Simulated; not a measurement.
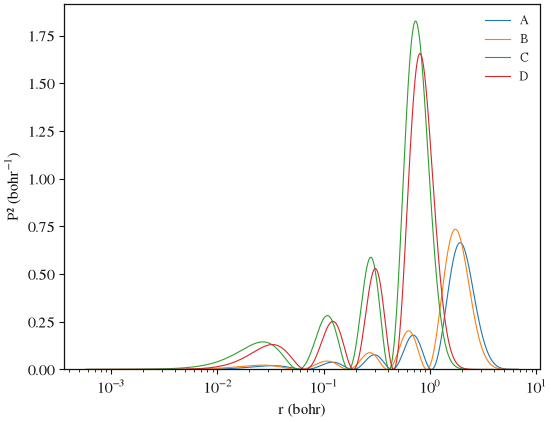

Fr³⁺ (Z = 87, 84 electrons) in the configuration [Xe] 4f14 5d10 6s2 6p4 (6p1/2: 2, 6p3/2: 2). Level of theory: Dirac Kohn-Sham, HCTH/407, spin-unpolarised, spherical densities, finite nucleus. Computed with the in-house radial solver.

The plot shows the radial probability densities P² (large components) of 6p1/2, 5p1/2, 6p3/2 and 5p3/2.

Which curve belongs to which orbital?

Answer. A is 6p3/2; B is 6p1/2; C is 5p1/2; D is 5p3/2. 5p1/2: outer maximum at 0.730 bohr, ⟨r⟩ = 0.787 bohr, 3 nodes, eigenvalue −198.6 eV; 5p3/2: outer maximum at 0.803 bohr, ⟨r⟩ = 0.869 bohr, 3 nodes, eigenvalue −162.5 eV; 6p1/2: outer maximum at 1.73 bohr, ⟨r⟩ = 1.92 bohr, 4 nodes, eigenvalue −40.8 eV; 6p3/2: outer maximum at 1.92 bohr, ⟨r⟩ = 2.13 bohr, 4 nodes, eigenvalue −35.3 eV.

The run behind this took 0.17 s of wall time on one thread (processor not recorded).
